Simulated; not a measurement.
# SmSb: what the fields show

Input file:

```
crystal:
  lattice:
    - [0.0, 3.134, 3.134]
    - [3.134, 0.0, 3.134]
    - [3.134, 3.134, 0.0]
  atoms:
    - { symbol: Sm, position: [0.5, 0.5, 0.5], spin: 5.0 }
    - { symbol: Sb, position: [0.0, 0.0, 0.0] }
hamiltonian:
  xc: pbe
  pseudopotentials: { kind: paw }
magnetization:
  spin_polarized: true
kpoints:
  mp_grid: { grid: [7, 7, 7] }
scf:
  occupations: { method: gaussian, width: 0.022 }
output:
  forces: true
  stress: true
  eigenvalues: true
  write_density: true
  write_potential: true
  elf: true
  volumetric_format: npy
```

Run with:

```sh
dft run input.yaml --threads 2 --pin off --max-ram 5632MiB --backend cpu --events-out ev --progress --plain --runs-dir out
```

Below, planes, directions and counts refer to the conventional cell (a = 6.27 Å, b = 6.27 Å, c = 6.27 Å, α = 90.00°, β = 90.00°, γ = 90.00°).

Space group Fm-3m; computed pressure about 4 GPa in this cell; the SCF solution may not be the lowest one; no Hubbard U on the f states and no spin–orbit coupling; the program warned that an open shell was started evenly filled; spin-polarised.

These are results of an electronic-structure code, Kohn-Sham DFT of a periodic cell, PBE, built-in PAW, not measurements.

Core electrons are frozen (PAW), and the valence fields are smoothed inside the atomic spheres.

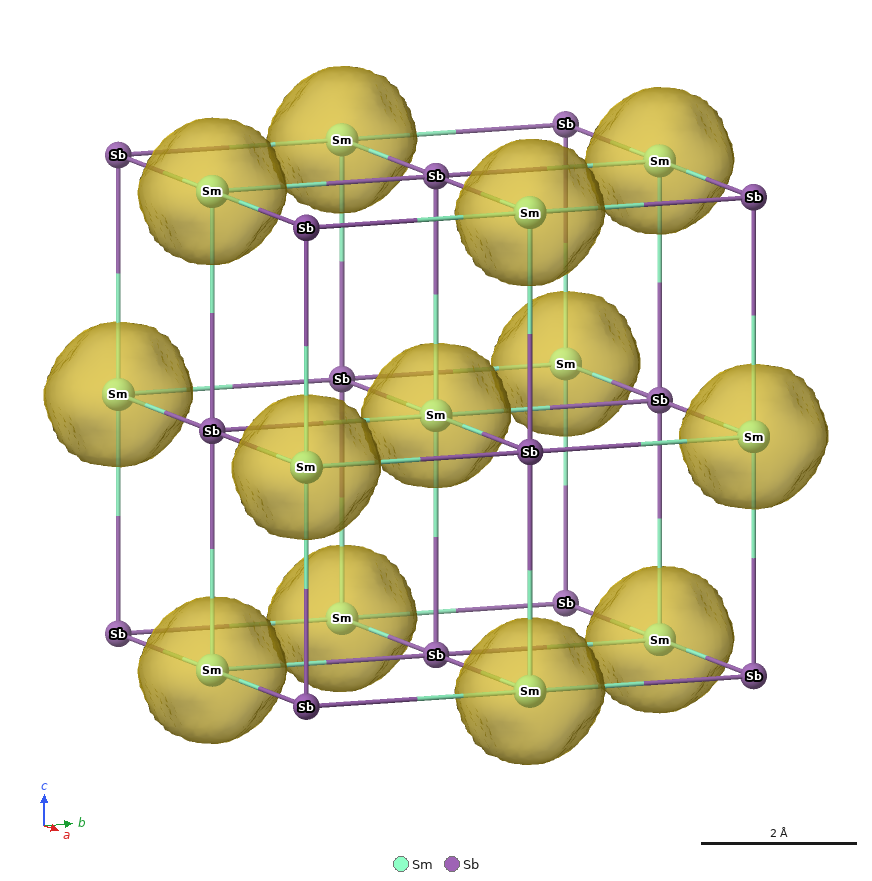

Figure 1. Isosurfaces of the spin density at +0.15 (yellow) and −0.15 e/Å³ (cyan), seen slightly off an axis. Sticks mark near contacts.

### Which atoms carry the moments, and with what signs?

The spin density sits on Sm: +5.4 μB (×4) in one cell of 8 atoms, with smaller moments on other sites: Sb (up to −0.12 μB): parallel moments, as they must be, since the calculation's own cell holds one magnetic site. The cell of the calculation (2 atoms) carries 5.3 μB of net spin moment. Only one sign reaches the isovalue.

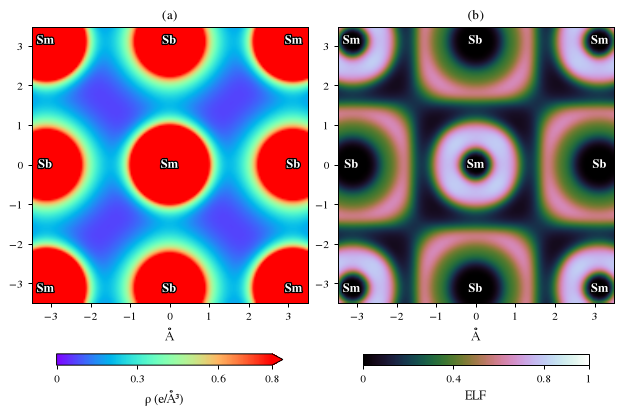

Figure 2. (a) valence charge density (pseudo); (b) ELF on the (001) plane of the conventional cell.

### Read the bonding off the picture.

The plane passes through Sm and Sb nuclei. Sm–Sb (3.13 Å): ρ is about 0.22 e/Å³ halfway; the ELF peaks at about 0.60 in the valence shell of Sb, 1.3 Å from its nucleus, and drops to about 0.20 between the two atoms; no localised pair shows between them. Between the atoms the lowest density in this plane is 0.07 e/Å³. The features right at Sm lie inside the PAW spheres, where the map follows smoothed inner orbitals and isn't to be read closely.

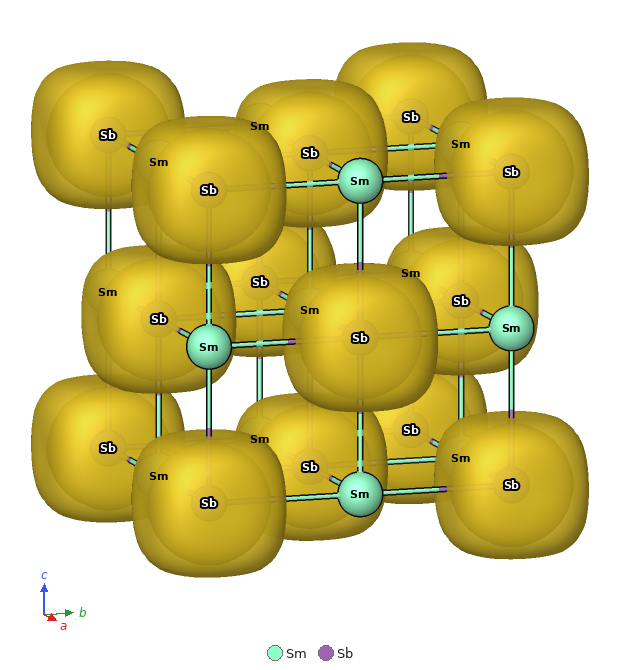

Figure 3. Isosurface of the electron localisation function at 0.55 (yellow), seen slightly off an axis. Only the valence region is drawn (cores and ρ < 0.01 e/Å³ removed). Sticks mark near contacts.

### Where are the electrons localised?

The ELF exceeds this value in four regions wrapped around Sb (the valence shell of each), counted in one cell of 8 atoms. Regions shared between cells count once.

Cost: the PBE single point behind this (2 atoms in its input) took 4.5 s (wall time) on 2 threads of Intel Xeon Platinum 8488C (Sapphire Rapids), with a peak memory of 0.42 GiB. The host was shared, and the program was a development build.
